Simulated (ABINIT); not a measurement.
# Li3OBr (Pm-3m): G0W0 in ABINIT against the screening cutoff in the self-energy, part 2 of 2

Aim: move the screening cutoff in the self-energy of a G0W0 run on Li3OBr (Pm-3m) over a wide range.

ABINIT 10.8.3; LDA and many-body steps on it, plane waves. Known limits of the many-body steps: not at the basis limit; no spin-orbit coupling; coarse k mesh.

So far. Step 5 (2.3 Ha): The gap on the mesh goes from 4.25 eV to 6.08 eV, a correction of +1.83 eV. Step 6 (3.2 Ha): Against the run before, the gap moves by −0.028 eV.

### Step 7. 4.9 Ha

Level of this step: G0W0 on LDA, plane waves, norm-conserving pseudopotentials (ABINIT).

File run.abi:

```
acell 3*1.0 Angstrom
rprim 
  3.948643000000 0.000000000000 0.000000000000
  0.000000000000 3.948643000000 0.000000000000
  0.000000000000 0.000000000000 3.948643000000
ntypat 3
znucl 3 35 8
natom 5
typat 1 1 1 2 3
xred 
  0.500000000000 0.000000000000 0.000000000000
  0.000000000000 0.000000000000 0.500000000000
  0.000000000000 0.500000000000 0.000000000000
  0.500000000000 0.500000000000 0.500000000000
  0.000000000000 0.000000000000 0.000000000000
pp_dirpath "pseudos"
pseudos "Li.upf, Br.upf, O.upf"
ecut 36
ngkpt 2 2 2
nshiftk 1
shiftk 0 0 0
kptopt 1
chksymbreak 0
istwfk *1
occopt 1
irdwfk 1
optdriver 4
nband 111
gwcalctyp 0
ecutsigx 36
symsigma 1
nkptgw 2
kptgw 
  0.5000000000 0.5000000000 0.0000000000
  0.0000000000 0.0000000000 0.0000000000
bdgw 
  10 13
  9 14
ecuteps 4.9
irdscr 1
ppmodel 1
indata_prefix "in"
outdata_prefix "out"
tmpdata_prefix "tmp"
```

Command:

```sh
OMP_NUM_THREADS=1 mpirun -n 4 abinit run.abi > log
```

Log:

```text
.Version 10.8.3 of ABINIT. v10.8.2 released Aug 2026.

 Symmetries : space group Pm -3 m (#221); Bravais cP (primitive cubic)
[... echo of the input left out ...]
== DATASET  1 ==================================================================
-   mpi_nproc: 4, omp_nthreads: 1 (-1 if OMP is not activated)

--- !DatasetInfo
iteration_state: {dtset: 1, }
dimensions: {natom: 5, nkpt: 4, mband: 111, nsppol: 1, nspinor: 1, nspden: 1, mpw: 4337, }
cutoff_energies: {ecut:  36.0, pawecutdg:  -1.0, }
[...]
Band     E0 <VxcDFT>   SigX SigC(E0)      Z dSigC/dE  Sig(E)    E-E0       E
[...]
13   8.012  -8.680  -3.736  -3.761   0.832  -0.202  -7.695   0.985   8.997
       14   8.012  -8.680  -3.736  -3.761   0.832  -0.202  -7.695   0.985   8.997

== END DATASET(S) ==============================================================
================================================================================

 -outvars: echo values of variables after computation  --------
           etotal      0.0000000000E+00
            nband         111
             nkpt           4
          spgroup         221
 [... the other variables as echoed above ...]

 Calculation completed.
```

The job ended after 9.7 s (4 MPI ranks of Arm Neoverse N1, shared host; peak memory 0.58 GiB).

This step gave:

| Item | Value |
| --- | --- |
| G0W0 gap on the points computed | 6.029 eV |
| starting gap on the mesh | 4.253 eV |
| k of the valence top | 0.5, 0.5, 0 |
| k of the conduction bottom | 0.5, 0.5, 0 |
| least direct G0W0 gap on the computed points | 6.029 eV |

Against the run before, the gap moves by −0.024 eV.

### Step 8. 6.5 Ha

run.abi: that of step 7 with these lines changed.

```diff
@@ -38,3 +38,3 @@
   9 14
-ecuteps 4.9
+ecuteps 6.5
 irdscr 1
```

Log:

```text
.Version 10.8.3 of ABINIT. v10.8.2 released Aug 2026.

 Symmetries : space group Pm -3 m (#221); Bravais cP (primitive cubic)
[... echo of the input left out ...]
== DATASET  1 ==================================================================
-   mpi_nproc: 4, omp_nthreads: 1 (-1 if OMP is not activated)

--- !DatasetInfo
iteration_state: {dtset: 1, }
dimensions: {natom: 5, nkpt: 4, mband: 111, nsppol: 1, nspinor: 1, nspden: 1, mpw: 4337, }
cutoff_energies: {ecut:  36.0, pawecutdg:  -1.0, }
[...]
Band     E0 <VxcDFT>   SigX SigC(E0)      Z dSigC/dE  Sig(E)    E-E0       E
[...]
13   8.012  -8.680  -3.736  -3.756   0.832  -0.202  -7.692   0.989   9.001
       14   8.012  -8.680  -3.736  -3.756   0.832  -0.202  -7.692   0.989   9.001

== END DATASET(S) ==============================================================
================================================================================

 -outvars: echo values of variables after computation  --------
           etotal      0.0000000000E+00
            nband         111
             nkpt           4
          spgroup         221
 [... the other variables as echoed above ...]

 Calculation completed.
```

The job ended after 18 s (4 MPI ranks; peak memory 0.71 GiB).

This step gave:

```yaml
g0w0_gap_on_the_points_computed: 6.012 eV
starting_gap_on_the_mesh: 4.253 eV
k_of_the_valence_top: 0.5, 0.5, 0
k_of_the_conduction_bottom: 0.5, 0.5, 0
least_direct_g0w0_gap_on_the_computed_points: 6.012 eV
```

Against the run before, the gap moves by −0.017 eV.

### Step 9. The runs together

Times are wall times on 4 MPI ranks of Arm Neoverse N1, shared host, good to a factor of about two. A run's time includes the screening step that it read.

```csv
run,mesh,bands,screening cutoff (eV),DFT gap (eV),gap on the mesh (eV),direct (eV),ε∞ used,time
0.7 Ha,2×2×2,111,19,4.253,7.578,7.578,4.48,19 s
1.3 Ha,2×2×2,111,35.4,4.253,6.503,6.503,4.48,19 s
2.3 Ha,2×2×2,111,62.6,4.253,6.081,6.081,4.48,20 s
3.2 Ha,2×2×2,111,87.1,4.253,6.053,6.053,4.48,21 s
4.9 Ha,2×2×2,111,133.3,4.253,6.029,6.029,4.48,24 s
6.5 Ha,2×2×2,111,176.9,4.253,6.012,6.012,4.48,32 s
```

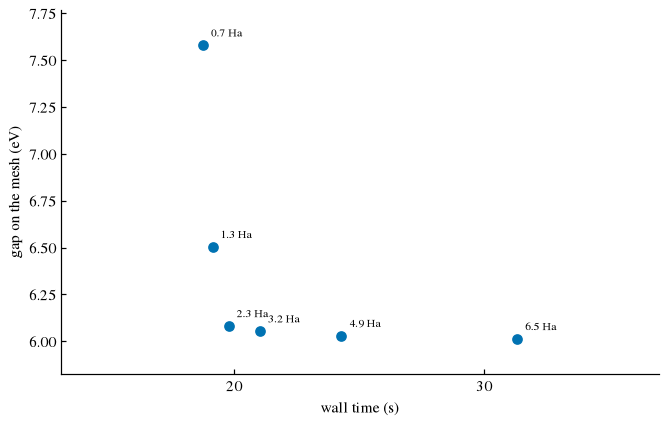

Result against wall time.

### Step 10. Outcome

| Property | Result |
| --- | --- |
| 0.7 Ha | 7.578 eV |
| 1.3 Ha | 6.503 eV |
| 2.3 Ha | 6.081 eV |
| 3.2 Ha | 6.053 eV |
| 4.9 Ha | 6.029 eV |
| 6.5 Ha | 6.012 eV |
| known limits | not at the basis limit; no spin-orbit coupling; coarse k mesh |

The setting moved: screening cutoff in the self-energy. From 0.7 Ha to 6.5 Ha the gap moves by −1.57 eV. The last step still moves it by −0.017 eV. Bands and screening cutoff are coupled, so a series along one setting does not show full convergence. Bands and cutoff are finite, so the gap is not at the basis limit. The miss can reach some tenths of an eV and take either sign; the mesh is an error of its own. In the G0W0 runs levels were corrected at 2 k points alone, so a gap called «on the mesh» is the least over those, and an edge elsewhere would be missed. The 2×2×2 mesh is coarse for this cell, which bears on the long-range parts of exchange and screening. The many-body steps are scalar-relativistic: spin-orbit coupling is not in them.

[Paths, hosts, dates, memory and timing lines, banners, echoed tables and standing remarks are left out of the program output.]

[Logs are printed without paths, hosts, clocks, repeated set-up lines and the standing remarks that a program may print on its own settings, such as how far it seeks lower states.]

[Runs of the session that timed out or met a known fault of the program may be left out.]

[Hosts, paths, dates, database ids (printed as entryN), source tags and the programs' standing remarks are cut or masked in the printed files.]

[G0W0 gaps are taken among the corrected bands and points alone; a level outside them can change the order at an edge.]

[Where the unnamed code stands beside ABINIT at settings called matched, ABINIT's density can come from a denser mesh and the files from another edition; pairs whose starting gaps differed by over 0.03 eV were left out, so agreement reads better than it is.]
